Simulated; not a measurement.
# C2H9AlOSi: a spread of methods and bases

Aim: run C2H9AlOSi under a spread of inputs, and see what each costs and gives.

Program: an electronic-structure code, Gaussian basis. Level of theory: the settings change from run to run. These are calculated values, not measurements.

## (1) The molecule

An earlier PBE0-D4 in a triple-zeta def2 set relaxation fixed the geometry.

SMILES `C[C](O)([AlH2])[SiH3]`, 14 atoms, charge 0, spin multiplicity 1.

Atoms are counted from 1 here; the program's logs count them from 0.

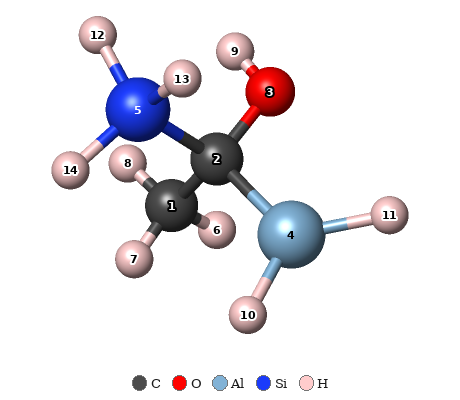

The structure; carbon dark grey, oxygen red, aluminium light blue, silicon blue, hydrogen pink; atoms are numbered from 1 in the order of the file.

## (2) r2SCAN0/6-31G*

in.yaml

```yaml
crystal:
  periodic: [false, false, false]
  atoms:
    - {symbol: C, position_ang: [-1.459855, 0.416827, 0.289073]}
    - {symbol: C, position_ang: [0.051604, 0.345200, 0.081340]}
    - {symbol: O, position_ang: [0.735102, 1.350073, 0.857562]}
    - {symbol: Al, position_ang: [0.582488, 0.637685, -1.805091]}
    - {symbol: Si, position_ang: [0.735773, -1.342123, 0.597786]}
    - {symbol: H, position_ang: [-1.844792, 1.417049, 0.065626]}
    - {symbol: H, position_ang: [-1.986448, -0.299955, -0.347782]}
    - {symbol: H, position_ang: [-1.737353, 0.192087, 1.328377]}
    - {symbol: H, position_ang: [0.549676, 1.197477, 1.791723]}
    - {symbol: H, position_ang: [-0.038589, -0.350063, -2.885572]}
    - {symbol: H, position_ang: [1.592560, 1.785751, -2.213492]}
    - {symbol: H, position_ang: [0.698854, -1.425169, 2.088642]}
    - {symbol: H, position_ang: [2.153538, -1.481850, 0.156114]}
    - {symbol: H, position_ang: [-0.045657, -2.472288, 0.024696]}
basis:
  gaussian: {orbitals: "6-31G*"}
hamiltonian: {xc: {name: r2SCAN0}}
```

Launch:

```
dft run in.yaml --threads 4 --pin off --events-out ev --progress --plain --max-ram 10444MiB
```

Output:

```text
Functional definition: r2SCAN0
  name "r2SCAN0"
  cite "Bursch, Neugebauer, Ehlert & Grimme, J. Chem. Phys. 156, 134105 (2022) doi:10.1063/5.0086040"
  cite "Furness, Kaplan, Ning, Perdew & Sun, J. Phys. Chem. Lett. 11, 8208 (2020) doi:10.1021/acs.jpclett.0c02405"
  cite "Furness, Kaplan, Ning, Perdew & Sun, J. Phys. Chem. Lett. 11, 9248 (2020) doi:10.1021/acs.jpclett.0c03077"
  parent r2scan
  parameter a = 0.25
  parameter k0 = 0.174
  parameter k1 = 0.065
  parameter a1 = 4.9479
  exchange = (1 - a)*r2scan_x(k0 = k0, k1 = k1, a1 = a1) + a*exact_x
  correlation = r2scan_c
1034 factors; integrals over basis functions are off by at most 7.8e-4 eV
mean field evaluation 1: about -18730.5038 eV, gradient 4.6e1 eV
mean field evaluation 2: about -18728.0878 eV, gradient 5.7e1 eV
mean field evaluation 4: about -18735.1487 eV, gradient 2.3e0 eV
mean field evaluation 8: about -18735.4511 eV, gradient 2.8e-1 eV
mean field evaluation 16: about -18735.4513 eV, gradient 2.7e-5 eV
mean field -18735.45129760 eV, -688.5151358417 hartree, gradient 2.7e-5 eV, S^2 0.000000; 0 other end points of the search recorded, 0 dependent functions left out
reference -18735.45130940 eV, -688.5151362756 hartree; 28, 28 occupied and 73, 73 virtual orbitals, 1034 factors
Total energy: -18735.45130940 eV, -688.5151362756 hartree
```

Wall time 2 s (4 threads of Arm Neoverse V2, shared host); peak memory 0.68 GiB.

## (3) SPW92/def2-TZVP

Options: atoms shaken by 0.15 Å, a point charge of 2.00 e beside it.

in.yaml

```yaml
crystal:
  periodic: [false, false, false]
  atoms:
    - {symbol: C, position_ang: [-1.695634, 0.613632, 0.580898]}
    - {symbol: C, position_ang: [-0.075696, 0.172476, 0.065116]}
    - {symbol: O, position_ang: [0.832907, 1.264657, 0.700233]}
    - {symbol: Al, position_ang: [0.556170, 0.863016, -1.668940]}
    - {symbol: Si, position_ang: [0.724404, -1.103711, 0.696812]}
    - {symbol: H, position_ang: [-1.815332, 1.337720, 0.110890]}
    - {symbol: H, position_ang: [-1.953454, -0.352921, -0.584950]}
    - {symbol: H, position_ang: [-1.878431, -0.130075, 1.257216]}
    - {symbol: H, position_ang: [0.749779, 1.210410, 1.761142]}
    - {symbol: H, position_ang: [-0.064384, -0.314268, -2.704405]}
    - {symbol: H, position_ang: [1.732106, 1.908451, -2.435328]}
    - {symbol: H, position_ang: [0.787449, -1.520558, 1.895885]}
    - {symbol: H, position_ang: [2.003493, -1.385922, 0.180218]}
    - {symbol: H, position_ang: [-0.121285, -2.437768, 0.104693]}
basis:
  gaussian: {orbitals: def2-TZVP, point_charges: [{charge: 2.00, position_ang: [5.591, -0.235, 0.666]}]}
hamiltonian: {xc: {name: SPW92}}
```

The command is unchanged.

Output:

```text
Functional definition: SPW92
  name "SPW92"
  cite "Dirac, Proc. Camb. Phil. Soc. 26, 376 (1930) doi:10.1017/S0305004100016108"
  cite "Slater, Phys. Rev. 81, 385 (1951) doi:10.1103/PhysRev.81.385"
  cite "Perdew & Wang, Phys. Rev. B 45, 13244 (1992) doi:10.1103/PhysRevB.45.13244"
  exchange = slater_x
  correlation = pw_c
1418 factors; their error is unknown
mean field evaluation 1: about -18625.1526 eV, gradient 7.8e1 eV
mean field evaluation 2: about -18529.7325 eV, gradient 1.9e2 eV
mean field evaluation 4: about -18638.7652 eV, gradient 2.6e1 eV
mean field evaluation 8: about -18640.2257 eV, gradient 2.8e-1 eV
mean field evaluation 16: about -18640.1951 eV, gradient 1.5e-3 eV
mean field -18640.19505188 eV, -685.0145333785 hartree, gradient 4.1e-5 eV, S^2 0.000000; 0 other end points of the search recorded, 0 dependent functions left out
reference -18640.19510308 eV, -685.0145352603 hartree; 28, 28 occupied and 193, 193 virtual orbitals, 1418 factors
Total energy: -18640.19510308 eV, -685.0145352603 hartree
```

Wall time 1.1 s (4 threads of Arm Neoverse V2, shared host); peak memory 0.68 GiB.

## (4) wB97X/def2-TZVPP

in.yaml

```yaml
crystal:
  periodic: [false, false, false]
  atoms:
    - {symbol: C, position_ang: [-1.459855, 0.416827, 0.289073]}
    - {symbol: C, position_ang: [0.051604, 0.345200, 0.081340]}
    - {symbol: O, position_ang: [0.735102, 1.350073, 0.857562]}
    - {symbol: Al, position_ang: [0.582488, 0.637685, -1.805091]}
    - {symbol: Si, position_ang: [0.735773, -1.342123, 0.597786]}
    - {symbol: H, position_ang: [-1.844792, 1.417049, 0.065626]}
    - {symbol: H, position_ang: [-1.986448, -0.299955, -0.347782]}
    - {symbol: H, position_ang: [-1.737353, 0.192087, 1.328377]}
    - {symbol: H, position_ang: [0.549676, 1.197477, 1.791723]}
    - {symbol: H, position_ang: [-0.038589, -0.350063, -2.885572]}
    - {symbol: H, position_ang: [1.592560, 1.785751, -2.213492]}
    - {symbol: H, position_ang: [0.698854, -1.425169, 2.088642]}
    - {symbol: H, position_ang: [2.153538, -1.481850, 0.156114]}
    - {symbol: H, position_ang: [-0.045657, -2.472288, 0.024696]}
basis:
  gaussian: {orbitals: def2-TZVPP}
hamiltonian: {xc: {name: wB97X}}
output: {forces: true}
```

Launched as before.

Output:

```text
Functional definition: wB97X
  name "wB97X"
  cite "Chai & Head-Gordon, J. Chem. Phys. 128, 084106 (2008) doi:10.1063/1.2834918"
  cite "Becke, J. Chem. Phys. 107, 8554 (1997) doi:10.1063/1.475007"
  parameter omega = 0.3/bohr
  parameter cx = 0.157706
  parameter cx1 = 0.726479
  parameter cx2 = 1.04760
  parameter cx3 = -5.70635
  parameter cx4 = 13.2794
  parameter css1 = -4.33879
  parameter css2 = 18.2308
  parameter css3 = -31.7430
  parameter css4 = 17.2901
  parameter cos1 = 2.37031
  parameter cos2 = -11.3995
  parameter cos3 = 6.58405
  parameter cos4 = -3.78132
  # The coefficients of nought are those of the uniform gas.
  exchange = spin_sum(e_x_unif_sr(omega)*poly(b97_u_x, 1 - cx, cx1, cx2, cx3, cx4)) + cx*exact_x_sr(omega)
      + exact_x_lr(omega)
  correlation = spin_sum(e_c_pw_same_spin*poly(b97_u_same, 1, css1, css2, css3, css4))
      + integral(e_c_pw_opposite_spin*poly(b97_u_opposite, 1, cos1, cos2, cos3, cos4))
1612 factors; their error is unknown
409 factors; integrals over basis functions are off by at most 1.2e-5 eV
mean field evaluation 1: about -18736.9538 eV, gradient 5.0e1 eV
mean field evaluation 2: about -18737.8804 eV, gradient 4.9e1 eV
mean field evaluation 4: about -18742.1858 eV, gradient 2.8e0 eV
mean field evaluation 8: about -18742.2009 eV, gradient 4.8e-2 eV
mean field evaluation 16: about -18742.1995 eV, gradient 9.5e-5 eV
mean field -18742.19948368 eV, -688.7631271063 hartree, gradient 3.2e-5 eV, S^2 0.000000; 0 other end points of the search recorded, 0 dependent functions left out
the calculation of the forces begins
reference -18742.19943866 eV, -688.7631254519 hartree; 28, 28 occupied and 275, 275 virtual orbitals, 1612 factors
Total energy: -18742.19943866 eV, -688.7631254519 hartree
Atom 0 at    -1.459855     0.416827     0.289073 Å, force    -0.134931     0.038777     0.050563 eV/Å
Atom 1 at     0.051604     0.345200     0.081340 Å, force     0.087919    -0.234903    -0.239368 eV/Å
Atom 2 at     0.735102     1.350073     0.857562 Å, force    -0.013016     0.039207     0.287267 eV/Å
Atom 3 at     0.582488     0.637685    -1.805091 Å, force     0.014736     0.057678    -0.022252 eV/Å
Atom 4 at     0.735773    -1.342123     0.597786 Å, force     0.014467    -0.018962     0.081514 eV/Å
Atom 5 at    -1.844792     1.417049     0.065626 Å, force     0.014145    -0.055192     0.013953 eV/Å
Atom 6 at    -1.986448    -0.299955    -0.347782 Å, force     0.019124     0.027772     0.023368 eV/Å
Atom 7 at    -1.737353     0.192087     1.328377 Å, force     0.010828     0.014739    -0.050899 eV/Å
Atom 8 at     0.549676     1.197477     1.791723 Å, force     0.059733     0.072212    -0.170500 eV/Å
Atom 9 at    -0.038589    -0.350063    -2.885572 Å, force     0.032425     0.050275     0.056918 eV/Å
Atom 10 at     1.592560     1.785751    -2.213492 Å, force    -0.064157    -0.074047     0.022493 eV/Å
Atom 11 at     0.698854    -1.425169     2.088642 Å, force    -0.001444     0.004237    -0.081307 eV/Å
Atom 12 at     2.153538    -1.481850     0.156114 Å, force    -0.069498     0.009187     0.009073 eV/Å
Atom 13 at    -0.045657    -2.472288     0.024696 Å, force     0.029670     0.069020     0.019174 eV/Å
Dipole moment:    -0.272625    -0.084885     0.167051 e Å
```

It took 11 s on 4 threads of Arm Neoverse V2, shared host; peak memory 1.3 GiB.

Largest force 0.347 eV/Å, dipole 1.59 D.

## (5) B97M-V/def2-SVP

This run has finite nuclei, a point charge of -1.00 e beside it, the search for lower states set to off.

Changes to in.yaml since step 4:

```diff
@@ -18,4 +18,4 @@
 basis:
-  gaussian: {orbitals: def2-TZVPP}
-hamiltonian: {xc: {name: wB97X}}
-output: {forces: true}
+  gaussian: {orbitals: def2-SVP, nuclear_model: gaussian, point_charges: [{charge: -1.00, position_ang: [6.933, 0.767, -0.210]}]}
+hamiltonian: {xc: {name: B97M-V}}
+scf: {lower_state_search: off}
```

The command is unchanged.

Output:

```text
Functional definition: B97M-V
  name "B97M-V"
  cite "Mardirossian & Head-Gordon, J. Chem. Phys. 142, 074111 (2015) doi:10.1063/1.4907719"
  cite "Becke, J. Chem. Phys. 107, 8554 (1997) doi:10.1063/1.475007"
  cite "Vydrov & Van Voorhis, J. Chem. Phys. 133, 244103 (2010) doi:10.1063/1.3521275"
  # Of w^i u^j: cxij and so on, Table III.
  parameter cx00 = 1.000
  parameter cx01 = 1.308
  parameter cx02 = 1.901
  parameter cx10 = 0.416
  parameter cx11 = 3.070
  parameter css00 = 1.000
  parameter css02 = -1.855
  parameter css10 = -5.668
  parameter css32 = -20.497
  parameter css42 = -20.364
  parameter cos00 = 1.000
  parameter cos01 = 1.573
  parameter cos03 = -6.298
  parameter cos10 = 2.535
  parameter cos32 = -6.427
  parameter b = 6.0
  parameter c = 0.01
  gx(w, u) = cx00 + cx01*u + cx02*u^2 + (cx10 + cx11*u)*w
  gss(w, u) = css00 + css02*u^2 + css10*w + (css32*w^3 + css42*w^4)*u^2
  gos(w, u) = cos00 + cos01*u + cos03*u^3 + cos10*w + cos32*w^3*u^2
  exchange = spin_sum(e_x_unif_s*gx(b97_w, b97_u_x))
  correlation = spin_sum(e_c_pw_mod_same_spin*gss(b97_w, b97_u_same))
      + integral(e_c_pw_mod_opposite_spin*gos(b97_w_opposite, b97_u_opposite)) + vv10(b, c)
these checks for a lower state are left out or cut short: stability, starts, cluster_reference, orbital_swaps, neighbouring_geometries, increment
1370 factors; their error is unknown
mean field evaluation 1: about -18721.8074 eV, gradient 5.5e1 eV
mean field evaluation 2: about -18682.0779 eV, gradient 1.2e2 eV
mean field evaluation 4: about -18728.9406 eV, gradient 8.5e0 eV
mean field evaluation 8: about -18729.1340 eV, gradient 3.0e-1 eV
mean field evaluation 16: about -18729.0533 eV, gradient 1.5e-4 eV
mean field -18729.05327496 eV, -688.2800128464 hartree, gradient 8.9e-6 eV, S^2 0.000000; 0 other end points of the search recorded, 0 dependent functions left out
reference -18729.05334265 eV, -688.2800153342 hartree; 28, 28 occupied and 95, 95 virtual orbitals, 1370 factors
Total energy: -18729.05334265 eV, -688.2800153342 hartree
Checks for a lower state left out: stability, starts, cluster_reference, orbital_swaps, neighbouring_geometries, increment
```

It took 2.7 s on 4 threads of Arm Neoverse V2, shared host; peak memory 0.68 GiB.

[end of part 1 of 2]
